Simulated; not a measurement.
# MnPt3: antiphase boundaries, part 2 of 3

Aim: for MnPt3, find the energy of an antiphase boundary.

DFT PBE, scalar-relativistic, plane waves, PAW. Earlier steps stand in the parts before.

## 6. The log goes on: antiphase boundary on (0 0 1), shift by [0.5, 0.5, 0] of the cube

The log, continued:

```text
basis re-selected at this cell: Δ(F+E_penalty+E_count) = -2.091e-4 eV, ΔP = -0.000 GPa vs the last step (what re-selecting the basis moved, of the pressure what is left beyond the Pulay correction that the steps carried, after the strain that the cell walked since its last selection, with what the two solves' SCF thresholds leave and, on support functions, any second-order correction that the steps lacked; it is no measure of the basis error at this ecutwfc). This SCF's stress stands 8.52e-3 GPa from its target on what of the cell is left free (relax.cell.stress_tol is 1.00e-1 GPa) and its largest allowed force component is 4.46e-3 eV/Å (relax.f_tol is 2.00e-2 eV/Å): within both
SCF converged after 7 iterations
Magnetization: 16.9520 μB (146.4760 up, 129.5240 down)
Absolute magnetization: 17.7095 μB (∫|ρ↑−ρ↓|, with the PAW one-centre terms)
Spin contamination: 1.0396 ħ² per cell (⟨S²⟩ above its minimum at these occupations)
Per-site moments (μB) at R_I (Å): [(3.76345055554559, 1.1393113660749552), (0.14214064042173793, 1.1381814152521894), (0.1421406404217372, 1.1381814152521894), (0.14403581067155832, 1.1381814152521894), (3.76345055554559, 1.1393113660749548), (0.14930547661668697, 1.1393113660749548), (0.14930547661668678, 1.1393113660749548), (0.14403581067155816, 1.1381814152521894), (0.14403581067155877, 1.1381814152521899), (0.14214064042173766, 1.1381814152521899), (0.1421406404217378, 1.1381814152521899), (3.7634505555455893, 1.1393113660749552), (0.14403581067155669, 1.1381814152521899), (0.14930547661668658, 1.1393113660749552), (0.1493054766166865, 1.1393113660749552), (3.7634505555455893, 1.1393113660749554)]
Free energy (F): -165876.496223 eV
Harris-Foulkes:  -165876.496223 eV  (|F-HF|=0.00e0)
Internal energy: -165876.413315 eV  (E = F + TS)
E sigma→0 (E₀):  -165876.454769 eV
Entropy (-TS):   -0.082908 eV (-5.182 meV/atom)
Fermi energy:    20.843654 eV
--- Per-component energies (eV) ---
  E_band       = -2659.000142
  E_kinetic    = 8854.760473
  E_local      = -25490.589565  (includes V_loc(G=0)·N_el)
  E_nonlocal   = 3382.537453
  E_hartree    = 9742.396447
  E_xc         = -3593.755962
  E_vxc        = -4212.782850  (∫ρ·V_xc dr)
  E_paw        = -118661.707000  (= ΣΔE_a)
  E_vpaw       = -4677.721190  (= ΣTr[D̂ρ^β])
  E_aug_tail   = 0.002531  (compensation charges beyond the density's cutoff)
  E_ewald      = -40110.057692
  E_smearing   = -0.082908  (= −TS)
  E_closure    = -0.000000  (closes the sum)
  Σ components = -165876.496223   (vs F -165876.496223, Δ=0.00e0)
--- Forces (eV/Å), atoms counted from 1 ---
  atom   1  Mn    -0.00000000     0.00000000     0.00446194
  atom   2  Pt     0.00000000     0.00000000     0.00000000
  atom   3  Pt     0.00000000     0.00000000     0.00000000
  atom   4  Pt    -0.00000000    -0.00000000    -0.00320967
  atom   5  Mn    -0.00000000     0.00000000    -0.00446194
  atom   6  Pt     0.00000000     0.00000000    -0.00000000
  atom   7  Pt    -0.00000000     0.00000000    -0.00000000
  atom   8  Pt     0.00000000     0.00000000     0.00320967
  atom   9  Pt    -0.00000000    -0.00000000    -0.00320967
  atom  10  Pt     0.00000000     0.00000000     0.00000000
  atom  11  Pt     0.00000000     0.00000000    -0.00000000
  atom  12  Mn    -0.00000000     0.00000000     0.00446194
  atom  13  Pt     0.00000000     0.00000000     0.00320967
  atom  14  Pt     0.00000000     0.00000000    -0.00000000
  atom  15  Pt     0.00000000     0.00000000    -0.00000000
  atom  16  Mn    -0.00000000     0.00000000    -0.00446194
  max |Σ_I F_I| component: 3.47e-17 eV/Å
--- Stress (GPa, compression-positive) ---
        0.380554      -0.000000       0.000000
        0.000000       0.380554       0.000000
        0.000000       0.000000       0.008519
  P = ⅓ Tr σ = 0.2565 GPa (2.565 kbar)
--- Band table (eV; the first three rows and the last of 84) ---
  k-point 0 ↑: bands = ["-77.5756", "-77.5752", "-77.5528", "-77.5488", "-77.5481", "-77.5481", "-77.5476", "-77.5435", "-77.5256", "-77.5251", "-77.5079", "-77.5078", "-60.1351", "-60.1351", "-60.1351", "-60.1351", "-31.9619", "-31.9619", "-31.9552", "-31.9552", "-31.9551", "-31.9241", "-31.8954", "-31.8954", "-31.8942", "-31.8799", "-31.8799", "-31.8172", "-31.7768", "-31.7758", "-31.7758", "-31.7523", "-31.7522", "-31.7505", "-31.7505", "-31.7359", "-31.7359", "-31.7228", "-31.7228", "-31.7090", "-31.7089", "-31.6903", "-31.6793", "-31.6677", "-31.6677", "-31.6595", "-31.6595", "-31.6389", "-31.6347", "-31.6347", "-31.6300", "-31.6300", "-28.8860", "-28.8860", "-28.8855", "-28.8855", "-28.8850", "-28.8850", "-28.8845", "-28.8845", "-28.8510", "-28.8484", "-28.8481", "-28.8456", "11.2923", "12.0089", "12.1055", "13.5646", "14.1751", "14.2975", "14.3665", "14.6555", "14.6824", "14.7630", "14.7830", "14.8701", "14.8819", "14.9012", "14.9012", "15.1317", "15.1865", "15.2192", "15.2633", "15.2895", "15.2895", "15.3416", "15.4078", "15.4078", "15.6176", "16.1212", "16.4417", "16.4417", "16.5898", "16.9268", "16.9268", "17.1620", "17.1870", "17.5817", "17.5961", "17.5961", "17.9371", "17.9371", "17.9680", "18.0786", "18.0786", "18.3443", "18.7453", "18.7789", "18.7789", "18.8392", "18.8639", "18.8639", "18.9410", "18.9410", "18.9797", "19.0744", "19.0744", "19.0845", "19.2587", "19.2624", "19.4243", "19.4400", "19.6827", "19.7751", "19.8412", "19.9499", "19.9979", "19.9994", "20.0439", "20.1069", "20.1715", "20.1715", "20.2401", "20.2401", "20.2929", "20.4193", "20.4231", "20.5997", "20.6032", "20.6122", "20.6168", "20.6633", "20.8708", "20.9761", "20.9761", "21.1125", "21.1125", "21.3912", "21.3914", "21.4067", "21.4069", "22.6239", "22.6340", "22.6340", "25.2126", "25.2126", "25.3027", "25.3027", "28.2174", "28.2747", "28.3215", "28.3573", "28.3573", "28.6373", "28.6544", "28.7663", "28.7663", "28.9073", "29.0206", "30.0413", "30.1845", "31.0375", "31.0779", "31.0779", "31.2146", "31.2146", "31.5957"]
  k-point 1 ↑: bands = ["-77.5755", "-77.5753", "-77.5522", "-77.5506", "-77.5481", "-77.5481", "-77.5458", "-77.5441", "-77.5254", "-77.5252", "-77.5079", "-77.5079", "-60.1351", "-60.1351", "-60.1351", "-60.1351", "-31.9604", "-31.9604", "-31.9571", "-31.9571", "-31.9503", "-31.9368", "-31.8915", "-31.8915", "-31.8838", "-31.8838", "-31.8744", "-31.8413", "-31.7706", "-31.7706", "-31.7589", "-31.7589", "-31.7523", "-31.7522", "-31.7522", "-31.7302", "-31.7302", "-31.7246", "-31.7246", "-31.7171", "-31.7090", "-31.7089", "-31.6659", "-31.6659", "-31.6618", "-31.6618", "-31.6596", "-31.6442", "-31.6333", "-31.6333", "-31.6309", "-31.6309", "-28.8859", "-28.8859", "-28.8857", "-28.8857", "-28.8848", "-28.8848", "-28.8846", "-28.8846", "-28.8506", "-28.8496", "-28.8469", "-28.8459", "11.3798", "11.6380", "12.6032", "13.1983", "14.2064", "14.2694", "14.5609", "14.6502", "14.6884", "14.7249", "14.7615", "14.9140", "14.9269", "14.9505", "14.9505", "15.0077", "15.0479", "15.0966", "15.0966", "15.2555", "15.3477", "15.5300", "15.6205", "15.6935", "15.6935", "15.9683", "16.1076", "16.1076", "16.6944", "16.9237", "17.3167", "17.3167", "17.3890", "17.5316", "17.5989", "17.5989", "17.8523", "17.8523", "18.1413", "18.1413", "18.1559", "18.2643", "18.2643", "18.4669", "18.5087", "18.5704", "18.5704", "18.9901", "19.0490", "19.1451", "19.1749", "19.2092", "19.2734", "19.3629", "19.3649", "19.3649", "19.4485", "19.5330", "19.5870", "19.6380", "19.7096", "19.7096", "19.7949", "19.7949", "20.1308", "20.1343", "20.2323", "20.3466", "20.3577", "20.4010", "20.4010", "20.4390", "20.6004", "20.6021", "20.6136", "20.6159", "20.6928", "20.7782", "20.7782", "20.8071", "20.8940", "20.8940", "21.1298", "21.3913", "21.3913", "21.4068", "21.4068", "22.1656", "23.1812", "23.1812", "24.1705", "24.1705", "26.3705", "26.3705", "27.4691", "27.4691", "28.2557", "28.3227", "28.3271", "28.4570", "28.8357", "28.9718", "29.1984", "29.5830", "29.5830", "29.7697", "30.4524", "30.4524", "30.5654", "31.1017", "31.3000", "31.6105", "31.6419"]
  k-point 2 ↑: bands = ["-77.5749", "-77.5746", "-77.5526", "-77.5488", "-77.5487", "-77.5487", "-77.5474", "-77.5436", "-77.5253", "-77.5248", "-77.5084", "-77.5084", "-60.1351", "-60.1351", "-60.1351", "-60.1351", "-31.9607", "-31.9577", "-31.9539", "-31.9534", "-31.9511", "-31.9232", "-31.9008", "-31.8906", "-31.8882", "-31.8747", "-31.8630", "-31.8191", "-31.7914", "-31.7910", "-31.7764", "-31.7592", "-31.7536", "-31.7510", "-31.7417", "-31.7352", "-31.7244", "-31.7232", "-31.7146", "-31.7065", "-31.7058", "-31.6951", "-31.6880", "-31.6725", "-31.6695", "-31.6632", "-31.6554", "-31.6410", "-31.6394", "-31.6357", "-31.6352", "-31.6341", "-28.8862", "-28.8862", "-28.8858", "-28.8858", "-28.8854", "-28.8852", "-28.8850", "-28.8848", "-28.8507", "-28.8483", "-28.8481", "-28.8457", "11.4197", "12.1250", "12.2206", "13.6707", "14.2567", "14.3806", "14.4350", "14.7050", "14.7755", "14.8236", "14.8758", "14.9409", "14.9446", "14.9546", "14.9749", "15.1980", "15.2321", "15.2322", "15.2570", "15.3251", "15.4256", "15.4344", "15.4419", "15.5058", "15.6919", "16.1637", "16.3918", "16.4538", "16.5972", "16.8348", "16.8753", "17.1564", "17.2397", "17.5238", "17.6303", "17.6402", "17.8100", "17.9239", "17.9458", "18.0478", "18.0572", "18.0678", "18.6482", "18.7090", "18.7252", "18.7877", "18.8301", "18.8695", "18.8828", "19.0191", "19.0463", "19.0625", "19.0909", "19.0942", "19.1760", "19.1937", "19.2058", "19.2870", "19.4173", "19.4333", "19.7538", "19.8014", "19.8126", "19.9922", "20.0657", "20.1641", "20.1688", "20.1826", "20.2019", "20.2807", "20.2896", "20.3607", "20.3616", "20.5095", "20.5117", "20.5343", "20.5480", "20.7104", "20.7451", "20.9462", "20.9693", "21.1120", "21.1504", "21.1804", "21.1995", "21.2403", "21.3096", "22.0230", "23.2913", "23.3684", "24.4938", "24.6064", "25.5499", "25.6287", "26.6895", "27.1837", "28.1578", "28.3400", "28.6565", "28.9095", "28.9625", "29.1513", "29.1820", "29.5001", "29.6009", "30.0750", "30.5192", "30.6006", "30.6914", "31.2885", "31.4697", "31.7040", "31.8151"]
  k-point 41 ↓: bands = ["-77.4641", "-77.4641", "-77.4641", "-77.4641", "-77.4536", "-77.4536", "-77.4536", "-77.4536", "-77.4156", "-77.4156", "-77.4156", "-77.4156", "-56.0353", "-56.0353", "-56.0353", "-56.0353", "-31.9661", "-31.9661", "-31.8295", "-31.8295", "-31.7909", "-31.7909", "-31.7759", "-31.7759", "-31.7653", "-31.7653", "-31.7620", "-31.7620", "-31.7016", "-31.7016", "-31.6728", "-31.6728", "-31.6484", "-31.6484", "-31.6065", "-31.6065", "-31.6035", "-31.6035", "-31.5950", "-31.5950", "-31.5728", "-31.5728", "-31.5226", "-31.5226", "-31.5100", "-31.5100", "-31.5001", "-31.5001", "-31.5001", "-31.5001", "-31.4935", "-31.4935", "-24.8570", "-24.8570", "-24.8566", "-24.8566", "-24.8555", "-24.8555", "-24.8552", "-24.8552", "-24.8552", "-24.8552", "-24.8541", "-24.8541", "14.4558", "14.4558", "14.5195", "14.5195", "14.5657", "14.5657", "14.7164", "14.7164", "14.9719", "14.9719", "15.1625", "15.1625", "15.3492", "15.3492", "15.8046", "15.8046", "16.8735", "16.8735", "16.9260", "16.9260", "16.9516", "16.9516", "17.1746", "17.1746", "17.2126", "17.2126", "17.3275", "17.3275", "17.3658", "17.3658", "17.4323", "17.4323", "17.5560", "17.5560", "17.9615", "17.9615", "17.9901", "17.9901", "18.0889", "18.0889", "18.2945", "18.2945", "18.3338", "18.3338", "18.6278", "18.6278", "18.6436", "18.6436", "18.8304", "18.8304", "19.1113", "19.1113", "19.2903", "19.2903", "19.4211", "19.4211", "19.5942", "19.5942", "19.8800", "19.8800", "20.0260", "20.0260", "20.0740", "20.0740", "20.4004", "20.4004", "20.7260", "20.7260", "21.4304", "21.4304", "21.8770", "21.8770", "22.3648", "22.3648", "22.3665", "22.3665", "22.6279", "22.6279", "22.6877", "22.6877", "22.7196", "22.7196", "22.8083", "22.8083", "22.8942", "22.8942", "23.0266", "23.0266", "23.1816", "23.1816", "23.5568", "23.5568", "24.0352", "24.0352", "24.1966", "24.1966", "26.8030", "26.8030", "27.2806", "27.2806", "27.3109", "27.3109", "28.7584", "28.7584", "29.3402", "29.3402", "30.2042", "30.2042", "30.7178", "30.7178", "31.4635", "31.4635", "33.9307"]
--- Relaxed structure (4 steps of the walk, 4 accepted, 1 SCFs on fresh bases) ---
  F+E_penalty+E_count = -165876.49622340 eV   max|allowed force component| = 4.462e-3 eV/Å   (the final SCF, on the basis selected at the relaxed cell)
  cell:  # Å, volume = 242.6059 Å³
    - [3.9266814076, -2.3454289531463303e-128, 0.0]
    - [-2.3454289531463303e-128, 3.9266814076, 0.0]
    - [0.0, 0.0, 15.734396978950477]
  atoms:
    - { symbol: Mn, position: [7.4091789383630296e-37, 1.3830467351610989e-36, -0.0015370270572188267] }
    - { symbol: Pt, position: [1.2763246223721525e-35, 0.5, 0.125] }
    - { symbol: Pt, position: [0.5, -5.1310435152946396e-36, 0.125] }
    - { symbol: Pt, position: [0.5, 0.5, 0.0017846765821623494] }
    - { symbol: Mn, position: [5.493270041170166e-37, 9.99864955722526e-37, 0.25153702705721886] }
    - { symbol: Pt, position: [8.367133386959462e-37, 0.5, 0.375] }
    - { symbol: Pt, position: [0.5, 9.99864955722526e-37, 0.375] }
    - { symbol: Pt, position: [0.5, 0.5, 0.24821532341783767] }
    - { symbol: Pt, position: [-2.544566504084273e-38, 9.99864955722526e-37, 0.5017846765821623] }
    - { symbol: Pt, position: [-1.3149421610811963e-35, 0.5, 0.625] }
    - { symbol: Pt, position: [0.5, 6.166831762839532e-37, 0.625] }
    - { symbol: Mn, position: [0.5, 0.5, 0.4984629729427812] }
    - { symbol: Pt, position: [2.3694404564502378e-36, -1.4968038259319252e-37, 0.7482153234178377] }
    - { symbol: Pt, position: [8.127644774810354e-37, 0.5, 0.875] }
    - { symbol: Pt, position: [0.5, 9.040695108628828e-37, 0.875] }
    - { symbol: Mn, position: [0.5, 0.5, 0.7515370270572188] }
--- Löwdin populations: 16 sites ---
  site symbol       q [e]    m [muB]
     0     Mn     14.4303     3.8962
     1     Pt     17.9664     0.1298
     2     Pt     17.9664     0.1298
     3     Pt     17.9842     0.1208
     4     Mn     14.4303     3.8962
     5     Pt     17.9702     0.1443
     6     Pt     17.9702     0.1443
     7     Pt     17.9842     0.1208
     8     Pt     17.9842     0.1208
     9     Pt     17.9664     0.1298
    10     Pt     17.9664     0.1298
    11     Mn     14.4303     3.8962
    12     Pt     17.9842     0.1208
    13     Pt     17.9702     0.1443
    14     Pt     17.9702     0.1443
    15     Mn     14.4303     3.8962
  spilling = 0.009403 (of n_electrons = 276.000000)
```

It took 7.5 min on 4 threads of Arm Neoverse V1, shared host; peak memory 2.7 GiB.

Step by step:

```tsv
step	energy from step 1 (eV/cell)	largest force component (eV/Å)	pressure (GPa)	volume (Å³)
1	0.0000	0.3888	0.66	242.18
2	-0.0036	0.4223	0.06	242.99
3	-0.0257	0.1049	0.17	242.70
4	-0.0285	0.0047	0.26	242.61
5	-0.0287	0.0045	0.26	242.61
```

Step 1 is the start. Step 5 repeats the geometry before on a plane-wave basis chosen anew for that cell, so the energy can jump there without any move; the table keeps such jumps.

| input's cell | before | after | change |
| --- | --- | --- | --- |
| a (Å) | 3.927 | 3.927 | -0.0 % |
| b (Å) | 3.927 | 3.927 | -0.0 % |
| c (Å) | 15.707 | 15.734 | +0.2 % |
| volume (Å³/atom) | 15.14 | 15.16 | +0.2 % |

The largest move, 0.03 Å, apart from the change of the cell, is shared by several atoms, Pt4 among them.

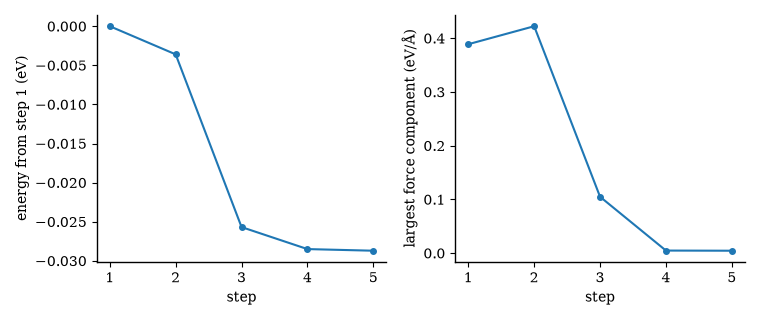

Energy and largest force along the relaxation.

Per atom:

```tsv
atom	moment in the atom's sphere (μB)	Löwdin electrons
Mn1	3.76	14.43
Pt2	0.14	17.97
Pt3	0.14	17.97
Pt4	0.14	17.98
Mn5	3.76	14.43
Pt6	0.15	17.97
Pt7	0.15	17.97
Pt8	0.14	17.98
Pt9	0.14	17.98
Pt10	0.14	17.97
Pt11	0.14	17.97
Mn12	3.76	14.43
Pt13	0.14	17.98
Pt14	0.15	17.97
Pt15	0.15	17.97
Mn16	3.76	14.43
```

The Löwdin counts miss 2.60 of the 276 electrons, which the atomic orbitals do not span, so they are no charges.

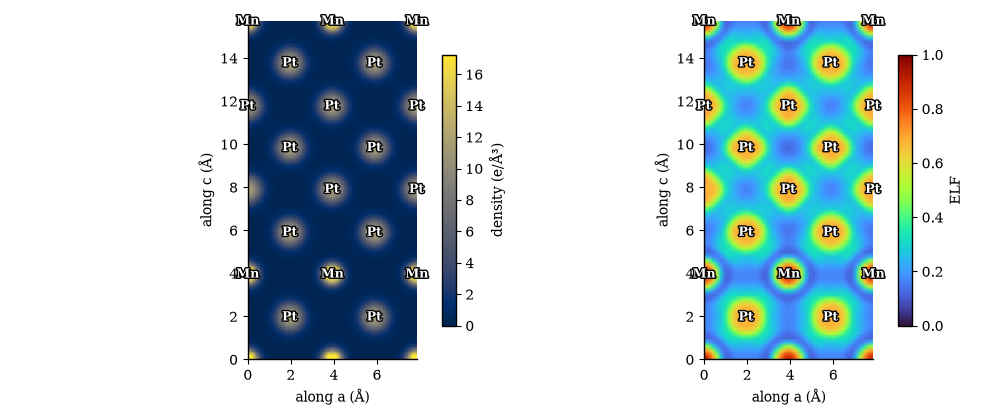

Density (left) and ELF (right) in a lattice plane of the grid's cell (edges 3.93 and 15.73 Å, at 0.000 of the third edge), which holds Mn and Pt. Only atoms in the plane are labelled; the density scale stops at 17.25 e/Å³. Both are smooth fields of the valence electrons: close to the nuclei they are not physical.

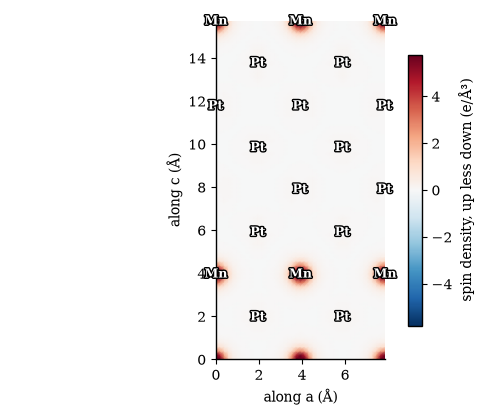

Spin density in a lattice plane of the grid's cell (edges 3.93 and 15.73 Å, at 0.000 of the third edge), which holds Mn and Pt.

## 7. A run with other settings

Input file input.yaml:

```yaml
crystal:
  lattice:
    - [3.9266814076, 0.0, 0.0]
    - [0.0, 3.9266814076, 0.0]
    - [0.0, 0.0, 15.734396979]
  atoms:
    - { symbol: Mn, position: [0.0, 0.0, -0.0015370271], spin: 4.18 }
    - { symbol: Pt, position: [0.0, 0.5, 0.125], spin: 0.16 }
    - { symbol: Pt, position: [0.5, 0.0, 0.125], spin: 0.16 }
    - { symbol: Pt, position: [0.5, 0.5, 0.0017846766], spin: 0.16 }
    - { symbol: Mn, position: [0.0, 0.0, 0.2515370271], spin: 4.18 }
    - { symbol: Pt, position: [0.0, 0.5, 0.375], spin: 0.16 }
    - { symbol: Pt, position: [0.5, 0.0, 0.375], spin: 0.16 }
    - { symbol: Pt, position: [0.5, 0.5, 0.2482153234], spin: 0.16 }
    - { symbol: Pt, position: [0.0, 0.0, 0.5017846766], spin: 0.16 }
    - { symbol: Pt, position: [0.0, 0.5, 0.625], spin: 0.16 }
    - { symbol: Pt, position: [0.5, 0.0, 0.625], spin: 0.16 }
    - { symbol: Mn, position: [0.5, 0.5, 0.4984629729], spin: 4.18 }
    - { symbol: Pt, position: [0.0, 0.0, 0.7482153234], spin: 0.16 }
    - { symbol: Pt, position: [0.0, 0.5, 0.875], spin: 0.16 }
    - { symbol: Pt, position: [0.5, 0.0, 0.875], spin: 0.16 }
    - { symbol: Mn, position: [0.5, 0.5, 0.7515370271], spin: 4.18 }
basis:
  ecutwfc: 420
kpoints:
  mp_grid: { grid: [10, 10, 3] }
hamiltonian:
  xc: pbe
scf:
  occupations: { method: tetrahedron_uncorrected }
  lower_state_search: light
  n_extra_bands: 4
output:
  forces: true
  eigenvalues: true
  stress: true
magnetization:
  spin_polarized: true
```

Launch:

```console
dft run input.yaml --threads 4 --pin off --max-ram 11264MiB --backend cpu --events-out ev --progress --plain --runs-dir out
```

The program printed:

```text
Error: inconsistent input (scf.n_extra_bands): n_bands = 142 cannot host the net starting moment |Σ_I m_I| = 18.6400 μB: with N_el = 276 the majority spin channel must hold (N_el + |M|)/2 = 147.3200 electrons at no more than one per band — at least 148 bands (142 bands cap the reachable moment at 2·n_bands − N_el = 8.0000 μB); raise scf.n_extra_bands until at least 148 bands are solved (omitted, it auto-derives to 178) or lower the seeds (crystal.atoms[].spin / magnetization.per_species / magnetization.initial_magnetization)
```

Wall time 0.06 s (4 threads of Arm Neoverse V1, shared host); peak memory 0.077 GiB.

(Continued in part 3 of 3.)
